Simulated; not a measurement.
# The (100) face of CsCl-type YZn (8-atom slab): surface electronic structure, part 2 of 4

Wanted: the bands by layer, the work function or ionisation potential, and valence spectra of the (100) face of CsCl-type YZn (8-atom slab).

DFT, LDA, plane-wave PAW, default files, scalar-relativistic.

So far. Step 2 (The crystal that the slab is cut from): At this lattice the functional leaves a pressure of -4.6 GPa, which narrows the bands against the functional's own equilibrium. At the Fermi level the DOS is 2.99 states/eV a cell, and on the broadened curves Y 4d holds 78 % of the total there.

## 3. Relaxation

System of this step: YZn. The cell holds 8 atoms: 4 Y and 4 Zn. Cell: a = 3.560 Å, b = 3.560 Å, c = 25.460 Å, α = 90.0°, β = 90.0°, γ = 90.0°. It derives from YZn. How the cell was made: stoichiometric; faces unlike. Regions: L1, 1 atom (1 Y); L2, 1 atom (1 Zn); L3, 1 atom (1 Y); mid, 2 atoms (1 Zn and 1 Y); rest, 3 atoms (2 Zn and 1 Y). Vacuum lies along c.

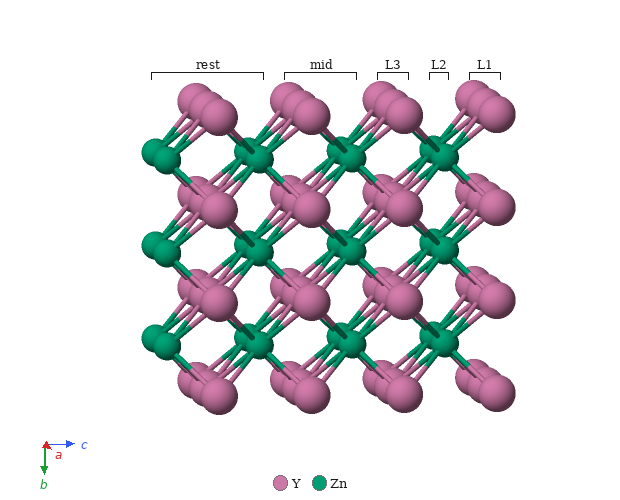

The cell of this step (yttrium pink, zinc teal). 2×3×1 cells are drawn. Some periodic images of atoms are drawn too.

Levels and vacuum steps follow bond lengths, so the atoms are relaxed first. 3 atoms are held to stand for the bulk. A dipole correction cancels the field between unlike faces.

input.yaml reads:

```yaml
crystal:
  lattice:
    - [3.56, 0.0, 0.0]
    - [0.0, 3.56, 0.0]
    - [0.0, 0.0, 25.46]
  atoms:
    - { symbol: "Y", position: [1.0, 1.0, 0.744697565] }
    - { symbol: Zn, position: [0.5, 0.5, 0.674783975] }
    - { symbol: "Y", position: [1.0, 1.0, 0.604870385] }
    - { symbol: Zn, position: [0.5, 0.5, 0.534956795] }
    - { symbol: "Y", position: [1.0, 1.0, 0.465043205] }
    - { symbol: Zn, position: [0.5, 0.5, 0.395129615] }
    - { symbol: "Y", position: [1.0, 1.0, 0.325216025] }
    - { symbol: Zn, position: [0.5, 0.5, 0.255302435] }
kpoints:
  mp_grid: { grid: [8, 8, 1] }
scf:
  occupations: { method: fermi_dirac, width: 0.05 }
  n_extra_bands: 8
hamiltonian:
  xc: lda
  pseudopotentials: { kind: paw }
output:
  forces: true
  write_potential: true
  volumetric_format: []
efield:
  axis: 3
  dipole_correction: true
relax:
  f_tol: 0.03
  max_steps: 45
  constraints: [{ sites: [5, 6, 7] }]
```

Command:

```bash
$ dft run input.yaml --threads 4 --pin off --max-ram 8192MiB --backend cpu --events-out ev --progress --plain --runs-dir out
```

Numbers of over 12 decimals in the logs are rounded to 6 here.

The log of the run:

```text
[...]
Crystal: 8 atoms, lattice volume = 322.670 Å³
Basis set: ecut = 420 eV, 6297 PW (Γ)
Bands: 54, of which v1, the nominal top of the filled ones, is band 46 counted from 1 (45 counted from 0)
Symmetry: 8 space group operations
[...]
k-points: 15 of 64
[...]
SCF iter   1: F=—  HF=-27967.757083 eV  |F-HF|=—  |Δ(HF+E_count)|=         —  Δρ=6.73e-3  dr2=9.33e0  ethr=1.77e-3  p=0.011 e·Å  D=6.37e-3 V/Å  ΔV_dip=-0.16 eV  dr2_dipole=1.05e1  V_vac-E_F(+/−)=3.82/3.97 eV  ⟨swp⟩=9.5  Hψ=3254  notcnv=0
efield: sawtooth ramp at fractional position 0.9500 (placed from the atoms, in the widest stretch of the axis that holds none; the zero of the levels goes with the place), width 0.1000; the density the first Hamiltonian is built on has a dipole p = 0.011 e·Å; the dipole correction subtracts the counter field D = 6.37e-3 V/Å, which shifts the + side's vacuum level by -0.16 eV against the − side's; the planar-averaged density in the ramp window peaks in size at 3.0e-4 e/Å³
[...]
SCF iter   2: F=—  HF=-27967.686224 eV  |F-HF|=—  |Δ(HF+E_count)|=   7.09e-2  Δρ=4.99e-3  dr2=4.64e0  ethr=1.77e-3  p=0.126 e·Å  D=7.06e-2 V/Å  ΔV_dip=-1.80 eV  dr2_dipole=5.85e0  V_vac-E_F(+/−)=2.86/4.66 eV  ⟨swp⟩=2.4  Hψ=1028  notcnv=0  defer=1
[...]
SCF iter   8: F=-27967.618953 eV  HF=-27967.618958 eV  |F-HF|=5.02e-6  |Δ(HF+E_count)|=   2.20e-6  Δρ=3.60e-5  dr2=4.74e-6  ethr=2.45e-8  p=0.079 e·Å  D=4.40e-2 V/Å  ΔV_dip=-1.12 eV  dr2_dipole=2.98e-7  V_vac-E_F(+/−)=3.27/4.39 eV  ⟨swp⟩=11.9  Hψ=8204  notcnv=0
WARN: efield: at this solve's end the planar-averaged density reaches 2.30e-4 e/Å³ inside the ramp window [0.9107, 0.0893] (bound 1e-5 e/Å³); the window's nearer edge stands 4.23 Å from this solve's nearest atom along the axis. Its work functions, free energy, forces, stress, dipole, levels and responses can be off, and this figure does not tell by how much. The cell may have no vacuum along `efield.axis`. A short vacuum, a low `basis.ecutwfc` or `basis.ecutrho_ratio` and negative occupations (`scf.occupations.method`) can put density there. See the manual's quickstart, § The vacuum guard
SCF 1 converged in 8 iterations: F = -27967.618953 eV  dr2 = 4.74e-6
[...]
relax step   1: F+E_penalty+E_count = -27967.61895282 eV  Δ(F+E_penalty+E_count) = +0.000e0 eV  max|allowed force component| = 7.571e-1 eV/Å  Δτ_max = 0.0000 Å  (8 SCF iters, dr2 threshold 2.25e-5 eV, accepted)
[...]
iter 1 solved again at ethr=6.50e-4 eV; its pass at ethr=3.10e-3 eV (dr2=5.98e-1 eV) is discarded
SCF iter   1: F=—  HF=-27967.762967 eV  |F-HF|=—  |Δ(HF+E_count)|=         —  Δρ=3.89e-3  dr2=5.72e-1  ethr=6.50e-4  p=0.079 e·Å  D=4.40e-2 V/Å  ΔV_dip=-1.12 eV  dr2_dipole=7.20e-3  V_vac-E_F(+/−)=3.28/4.41 eV  ⟨swp⟩=1.1  Hψ=2575  notcnv=0
efield: sawtooth ramp at fractional position 0.9500 (handed on by an earlier solve), width 0.1000; the density the first Hamiltonian is built on has a dipole p = 0.079 e·Å; the dipole correction subtracts the counter field D = 4.40e-2 V/Å, which shifts the + side's vacuum level by -1.12 eV against the − side's; the planar-averaged density in the ramp window peaks in size at 1.4e-4 e/Å³
[...]
SCF iter   2: F=—  HF=-27967.736304 eV  |F-HF|=—  |Δ(HF+E_count)|=   2.67e-2  Δρ=2.86e-3  dr2=2.29e-1  ethr=6.22e-4  p=0.099 e·Å  D=5.56e-2 V/Å  ΔV_dip=-1.41 eV  dr2_dipole=2.03e-1  V_vac-E_F(+/−)=2.98/4.40 eV  ⟨swp⟩=2.9  Hψ=1605  notcnv=0
[...]
SCF iter   7: F=-27967.723461 eV  HF=-27967.723499 eV  |F-HF|=3.84e-5  |Δ(HF+E_count)|=   1.47e-6  Δρ=5.53e-5  dr2=3.32e-5  ethr=3.89e-8  p=0.081 e·Å  D=4.53e-2 V/Å  ΔV_dip=-1.15 eV  dr2_dipole=9.69e-6  V_vac-E_F(+/−)=3.24/4.39 eV  ⟨swp⟩=12.5  Hψ=8387  notcnv=0
[...]
SCF 2 converged in 7 iterations: F = -27967.723461 eV  dr2 = 3.32e-5
relax step   2: F+E_penalty+E_count = -27967.72346103 eV  Δ(F+E_penalty+E_count) = -1.045e-1 eV  max|allowed force component| = 3.236e-1 eV/Å  Δτ_max = 0.1945 Å  (7 SCF iters, dr2 threshold 3.58e-5 eV, accepted)
[...]
SCF iter  10: F=-27967.774523 eV  HF=-27967.774524 eV  |F-HF|=8.23e-7  |Δ(HF+E_count)|=   2.99e-7  Δρ=6.64e-6  dr2=6.87e-7  ethr=7.11e-9  p=0.081 e·Å  D=4.53e-2 V/Å  ΔV_dip=-1.15 eV  dr2_dipole=3.61e-7  V_vac-E_F(+/−)=3.23/4.39 eV  ⟨swp⟩=11.1  Hψ=6426  notcnv=0
[...]
SCF 3 converged in 10 iterations: F = -27967.774523 eV  dr2 = 6.87e-7
[...]
relax step   3: F+E_penalty+E_count = -27967.77452325 eV  Δ(F+E_penalty+E_count) = -5.106e-2 eV  max|allowed force component| = 1.133e-1 eV/Å  Δτ_max = 0.1947 Å  (10 SCF iters, dr2 threshold 6.55e-6 eV, accepted)
[...]
relax step   4: F+E_penalty+E_count = -27967.80422876 eV  Δ(F+E_penalty+E_count) = -2.971e-2 eV  max|allowed force component| = 3.707e-2 eV/Å  Δτ_max = 0.1939 Å  (10 SCF iters, dr2 threshold 1.58e-6 eV, accepted)
[...]
SCF iter  10: F=-27967.806315 eV  HF=-27967.806315 eV  |F-HF|=5.88e-9  |Δ(HF+E_count)|=   2.63e-8  Δρ=1.35e-6  dr2=1.17e-8  ethr=1.09e-10  p=0.080 e·Å  D=4.49e-2 V/Å  ΔV_dip=-1.14 eV  dr2_dipole=3.26e-10  V_vac-E_F(+/−)=3.23/4.37 eV  ⟨swp⟩=9.7  Hψ=5942  notcnv=0
[...]
SCF 5 converged in 10 iterations: F = -27967.806315 eV  dr2 = 1.17e-8
relax step   5: F+E_penalty+E_count = -27967.80631489 eV  Δ(F+E_penalty+E_count) = -2.086e-3 eV  max|allowed force component| = 1.591e-2 eV/Å  Δτ_max = 0.0720 Å  (10 SCF iters, accepted)
NSCF: frozen V_eff on 15 k-points
the band table was solved once a step of the walk had ended and its energy, with any forces and stress, was formed, with the checks that follow a solve (3414 applications of the Hamiltonian). They found nothing against the state; the energy, forces and stress were not computed again (output.eigenvalues in the input reference)
WARN: The output density's exchange-correlation potential varies sharply where the density is thin. Do not read a vacuum level from v_tot or v_xc, or from such a field of the output density. On a cell that repeats whose density bears no net charge and no dipole along the vacuum's axis use v_es (v_loc + v_h of the components); under efield.dipole_correction with no amplitude use v_es + v_field, which holds any externa [...]
SCF converged after 10 iterations
Free energy (F): -27967.806315 eV
[...]
Internal energy: -27967.730911 eV  (E = F + TS)
E sigma→0 (E₀):  -27967.768613 eV
Entropy (-TS):   -0.075404 eV (-9.425 meV/atom)
Fermi energy:    4.116857 eV
Dipole field:    D = 0.044913 V/Å  (p = 0.080088 e·Å, saw-weighted, corrected)
Work function:   Φ+ = 3.2255 eV   Φ− = 4.3699 eV
Levels:          The Fermi level and band energies are counted from a zero that moves with the ramp; work functions are not
Vacuum region:   at the solve's end the planar-averaged density reaches 7.11e-5 e/Å³ inside the ramp window [0.9107, 0.0893] (bound 1e-5 e/Å³)
[...]
--- Forces (eV/Å), atoms counted from 1 ---
  atom   1  Y     -0.00000000    -0.00000000    -0.00390112
  atom   2  Zn     0.00000000    -0.00000000     0.00378252
  atom   3  Y      0.00000000     0.00000000     0.00905896
  atom   4  Zn     0.00000000    -0.00000000     0.00376696
  atom   5  Y     -0.00000000     0.00000000    -0.01591250
  atom   6  Zn    -0.00000000     0.00000000    -0.14084681
  atom   7  Y     -0.00000000     0.00000000    -0.30992074
  atom   8  Zn     0.00000000     0.00000000     0.45336193
  max |Σ_I F_I| component: 6.11e-4 eV/Å
--- Band table (eV; the first three rows and the last of 15) ---
  k-point 0: bands = [... 42 lower, 3.6527, 3.9635, 4.0015, 4.1103, 4.1495, 4.3003, 4.5440, 5.3773, ... 4 higher]
  k-point 1: bands = [... 42 lower, 3.6965, 3.9426, 4.0352, 4.1144, 4.2203, 4.3466, 4.6713, 5.2453, ... 4 higher]
  k-point 2: bands = [... 42 lower, 3.2361, 3.4839, 4.1197, 4.1958, 4.2589, 4.4467, 4.7363, 5.1804, ... 4 higher]
  k-point 14: bands = [... 42 lower, 2.6497, 2.6497, 3.3591, 3.3591, 4.0035, 4.3160, 4.3649, 4.3649, ... 4 higher]
--- Relaxed structure (5 steps of the walk, 5 accepted, 0 SCFs on fresh bases) ---
  F+E_penalty+E_count = -27967.80631489 eV   max|allowed force component| = 1.591e-2 eV/Å
  atoms:
    - { symbol: Y, position: [1.000000, 1.000000, 0.719543] }
    - { symbol: Zn, position: [0.500000, 0.500000, 0.660024] }
    - { symbol: Y, position: [1.000000, 1.000000, 0.591256] }
    - { symbol: Zn, position: [0.500000, 0.500000, 0.524609] }
    - { symbol: Y, position: [1.000000, 1.000000, 0.459890] }
    - { symbol: Zn, position: [0.500000, 0.500000, 0.395129615] }
    - { symbol: Y, position: [1.000000, 1.000000, 0.325216025] }
    - { symbol: Zn, position: [0.500000, 0.500000, 0.255302435] }
```

Wall time 35 s (4 threads of Arm Neoverse V1, shared host); peak memory 0.75 GiB; 2.3 min of CPU time.

The steps of the relaxation:

```
step  energy less that of the first step (eV)  largest force component (eV/Å)
   1                                   0.0000                          0.7571
   2                                  -0.1045                          0.3236
   3                                  -0.1556                          0.1133
   4                                  -0.1853                          0.0371
   5                                  -0.1874                          0.0159
```

Forces are held to the 8 operations that the run works with; a distortion that breaks them can't arise in this run.

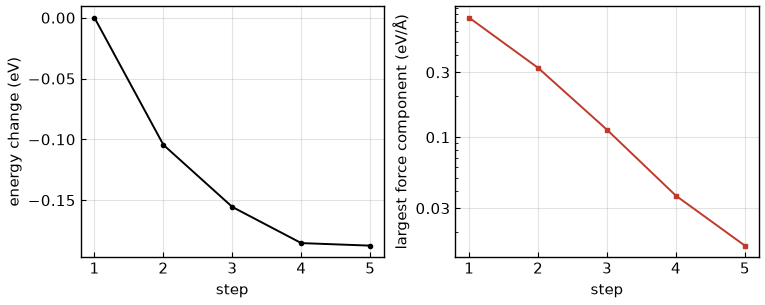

Energy and largest force along the relaxation.

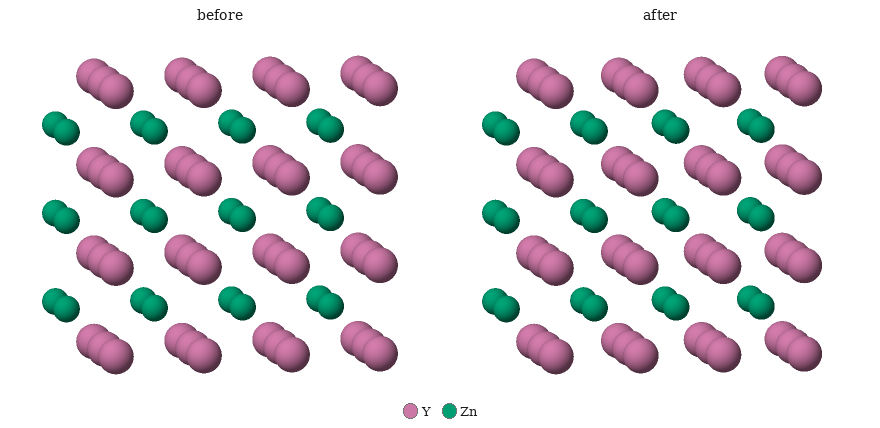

The structure before and after the relaxation, drawn at the same scale.

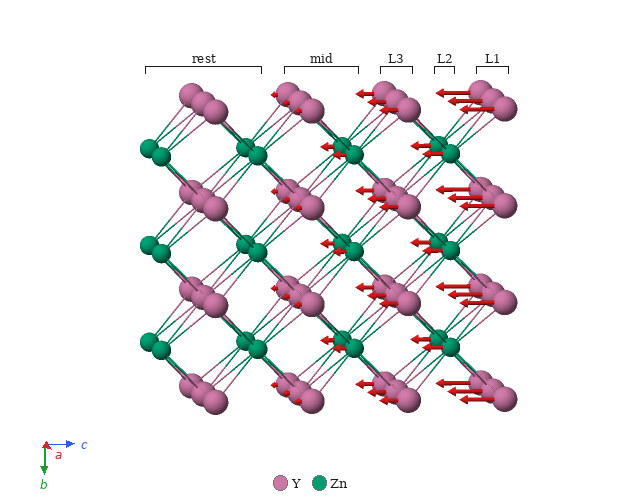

Displacements in the relaxation, exaggerated; the longest in the cell stands for 0.64 Å. 2×3×1 cells are drawn. Some periodic images of atoms are drawn too.

The atoms that moved most (Å):

```
atom     dx     dy      dz  length
  Y1  0.000  0.000  -0.640   0.640
 Zn2  0.000  0.000  -0.376   0.376
  Y3  0.000  0.000  -0.347   0.347
 Zn4  0.000  0.000  -0.263   0.263
  Y5  0.000  0.000  -0.131   0.131
```

Numbers from this step:

```
free energy               : -27967.8063 eV
energy at zero smearing   : -27967.7686 eV
smearing term TS          : 0.07540 eV
Fermi energy              : 4.117 eV
symmetry operations       : 8
work function, upper face : 3.224 eV
work function, lower face : 4.370 eV
```

Moves this large partly reflect the lattice, which isn't this functional's own: the parent crystal stands at -4.6 GPa.

## 4. Bands by layer

This is the main run. States are solved along the surface zone's path and weighed by where they lie along the normal, since photoemission sees the top layers.

input.yaml reads:

```yaml
crystal:
  lattice:
    - [3.56, 0.0, 0.0]
    - [0.0, 3.56, 0.0]
    - [0.0, 0.0, 25.46]
  atoms:
    - { symbol: "Y", position: [1.0, 1.0, 0.7195431917] }
    - { symbol: Zn, position: [0.5, 0.5, 0.6600235201] }
    - { symbol: "Y", position: [1.0, 1.0, 0.591256322] }
    - { symbol: Zn, position: [0.5, 0.5, 0.5246093327] }
    - { symbol: "Y", position: [1.0, 1.0, 0.4598900795] }
    - { symbol: Zn, position: [0.5, 0.5, 0.395129615] }
    - { symbol: "Y", position: [1.0, 1.0, 0.325216025] }
    - { symbol: Zn, position: [0.5, 0.5, 0.255302435] }
kpoints:
  mp_grid: { grid: [10, 10, 1] }
scf:
  occupations: { method: fermi_dirac, width: 0.05 }
  n_extra_bands: 8
hamiltonian:
  xc: lda
  pseudopotentials: { kind: paw }
output:
  forces: true
  write_potential: true
  volumetric_format: []
  efg: { contact_densities: true }
  dos:
    projected: true
    de: 0.05
    e_range: [-30, 12]
    method: { smearing: { sigma: 0.15, scheme: gaussian } }
  eigenstates:
    kpoints:
      - [0.5, 0.5, 0.0]
      - [0.475, 0.475, 0.0]
      - [0.45, 0.45, 0.0]
      - [0.425, 0.425, 0.0]
      - [0.4, 0.4, 0.0]
      - [0.375, 0.375, 0.0]
      # [... 40 more points ...]
      - [0.5, 0.42857143, 0.0]
      - [0.5, 0.46428571, 0.0]
    e_range: [-8.0, 4.0]
    unfold:
      supercell_matrix: [[1, 0, 0], [0, 1, 0], [0, 0, 1]]
      layers:
        axis: 3
        edges: [0.098193, 0.360173, 0.447565, 0.552435, 0.639827, 0.901807]
efield:
  axis: 3
  dipole_correction: true
```

The log of the run:

```text
[...]
Crystal: 8 atoms, lattice volume = 322.670 Å³
Basis set: ecut = 420 eV, 6297 PW (Γ)
Bands: 54, of which v1, the nominal top of the filled ones, is band 46 counted from 1 (45 counted from 0)
Symmetry: 8 space group operations
[...]
k-points: 21 of 100
[...]
SCF iter   1: F=—  HF=-27967.901502 eV  |F-HF|=—  |Δ(HF+E_count)|=         —  Δρ=6.28e-3  dr2=7.36e0  ethr=1.77e-3  p=0.015 e·Å  D=8.19e-3 V/Å  ΔV_dip=-0.21 eV  dr2_dipole=7.71e0  V_vac-E_F(+/−)=3.78/3.98 eV  ⟨swp⟩=10.1  Hψ=5259  notcnv=0
[...]
SCF iter  10: F=-27967.793077 eV  HF=-27967.793077 eV  |F-HF|=7.05e-8  |Δ(HF+E_count)|=   5.39e-8  Δρ=4.32e-6  dr2=7.25e-8  ethr=1.09e-10  p=0.080 e·Å  D=4.51e-2 V/Å  ΔV_dip=-1.15 eV  dr2_dipole=2.21e-10  V_vac-E_F(+/−)=3.22/4.37 eV  ⟨swp⟩=12.2  Hψ=9022  notcnv=0
[...]
SCF 1 converged in 10 iterations: F = -27967.793077 eV  dr2 = 7.25e-8
[...]
efield: sawtooth ramp at fractional position 0.9374 (kept from the solve that this one continues, or follows in the run), width 0.1000; the density the first Hamiltonian is built on has a dipole p = 0.080 e·Å; the dipole correction subtracts the counter field D = 4.51e-2 V/Å, which shifts the + side's vacuum level by -1.15 eV against the − side's; the planar-averaged density in the ramp window peaks in size at 1.2e-4 e/Å³
[...]
SCF converged after 10 iterations
Free energy (F): -27967.793077 eV
[...]
Internal energy: -27967.707439 eV  (E = F + TS)
E sigma→0 (E₀):  -27967.750258 eV
Entropy (-TS):   -0.085639 eV (-10.705 meV/atom)
Fermi energy:    4.105476 eV
Dipole field:    D = 0.045081 V/Å  (p = 0.080389 e·Å, saw-weighted, corrected)
Work function:   Φ+ = 3.2238 eV (in doubt: plateau slope 1.8e-2 eV/Å)   Φ− = 4.3745 eV
[...]
--- Forces (eV/Å), atoms counted from 1 ---
  atom   1  Y      0.00000000    -0.00000000     0.02174919
  atom   2  Zn    -0.00000000    -0.00000000    -0.02951115
  atom   3  Y      0.00000000     0.00000000     0.01917513
  atom   4  Zn     0.00000000    -0.00000000     0.01770291
  atom   5  Y      0.00000000     0.00000000     0.00041170
  atom   6  Zn    -0.00000000     0.00000000    -0.15273857
  atom   7  Y     -0.00000000     0.00000000    -0.31932632
  atom   8  Zn     0.00000000     0.00000000     0.44195738
  max |Σ_I F_I| component: 5.80e-4 eV/Å
[...]
atom   1  Y  V_zz =    +8.928369   η = 0.0000   by run symmetry: allowed
            electrostatic potential = -5708.890608 V   contact ρ = 441939.152766 e/Å³
  atom   2  Zn V_zz =    +1.288636   η = 0.0000   by run symmetry: allowed
            electrostatic potential = -3938.476307 V   contact ρ = 165770.074310 e/Å³
  atom   3  Y  V_zz =    +3.366367   η = 0.0000   by run symmetry: allowed
            electrostatic potential = -5709.561106 V   contact ρ = 441936.445649 e/Å³
  atom   4  Zn V_zz =    +0.174901   η = 0.0000   by run symmetry: allowed
            electrostatic potential = -3938.477453 V   contact ρ = 165768.610150 e/Å³
  atom   5  Y  V_zz =    +2.890040   η = 0.0000   by run symmetry: allowed
            electrostatic potential = -5709.663557 V   contact ρ = 441936.141941 e/Å³
  atom   6  Zn V_zz =    -0.713162   η = 0.0000   by run symmetry: allowed
            electrostatic potential = -3938.517032 V   contact ρ = 165768.227749 e/Å³
  atom   7  Y  V_zz =    -0.663501   η = 0.0000   by run symmetry: allowed
            electrostatic potential = -5709.271196 V   contact ρ = 441936.906047 e/Å³
  atom   8  Zn V_zz =    +2.479457   η = 0.0000   by run symmetry: allowed
            electrostatic potential = -3938.534770 V   contact ρ = 165773.308823 e/Å³
--- Band table (eV; the first three rows and the last of 21) ---
  k-point 0: bands = [... 42 lower, 3.6364, 3.9477, 3.9891, 4.0933, 4.1357, 4.2868, 4.5341, 5.3628, ... 4 higher]
  k-point 1: bands = [... 42 lower, 3.6742, 3.9445, 4.0136, 4.1004, 4.1805, 4.3205, 4.6178, 5.2716, ... 4 higher]
  k-point 2: bands = [... 42 lower, 3.5275, 3.7370, 4.0414, 4.1344, 4.2789, 4.3498, 4.7674, 5.1280, ... 4 higher]
  k-point 20: bands = [... 42 lower, 2.6310, 2.6310, 3.3404, 3.3404, 3.9813, 4.3012, 4.3380, 4.3380, ... 4 higher]
```

It took 41 s on 4 threads; peak memory 1.1 GiB; 2.7 min of CPU time.

Numbers from this step:

```
free energy                                    : -27967.7931 eV
energy at zero smearing                        : -27967.7503 eV
smearing term TS                               : 0.08564 eV
Fermi energy                                   : 4.105 eV
share of occupied states in no projected shell : 0.0188 of the occupied states in the window
DOS at the Fermi level                         : 10.09 states/eV/cell
work function, upper face                      : 3.225 eV
work function, lower face                      : 4.374 eV
```

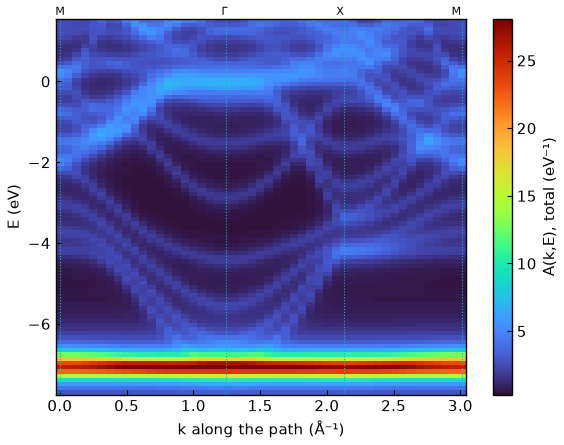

A(k,E), total over k along the path and E. Zero: Fermi level.

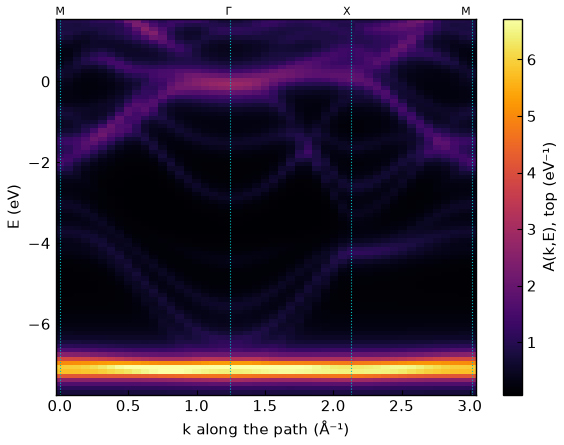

A(k,E), top over k along the path and E. Zero: Fermi level.

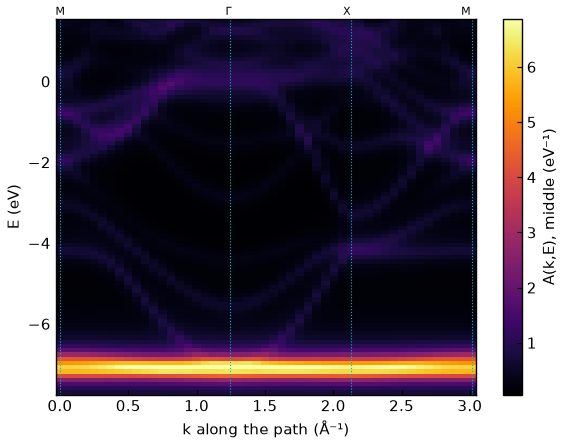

A(k,E), middle over k along the path and E. Zero: Fermi level.

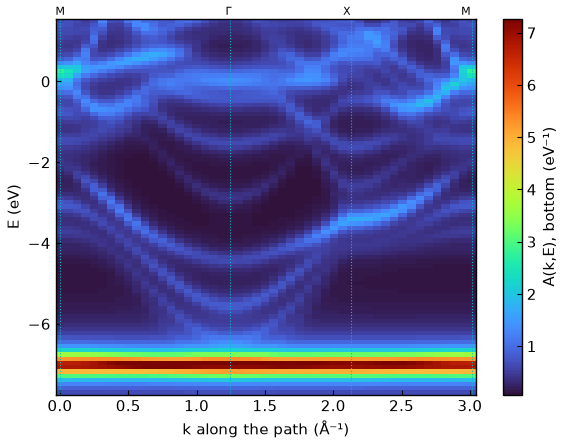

A(k,E), bottom over k along the path and E. Zero: Fermi level.

[end of part 2 of 4]

[Logs are printed without paths, hosts, clocks, repeated set-up lines and the standing remarks that a program may print on its own settings, such as how far it seeks lower states.]

[Hosts, paths, dates, database ids (printed as entryN), source tags and the programs' standing remarks are cut or masked in the printed files.]

[Maps of the electrostatic potential energy from the program leave out the sawtooth potential of an applied field or a dipole correction, so their vacuum need not be flat; work functions include it.]
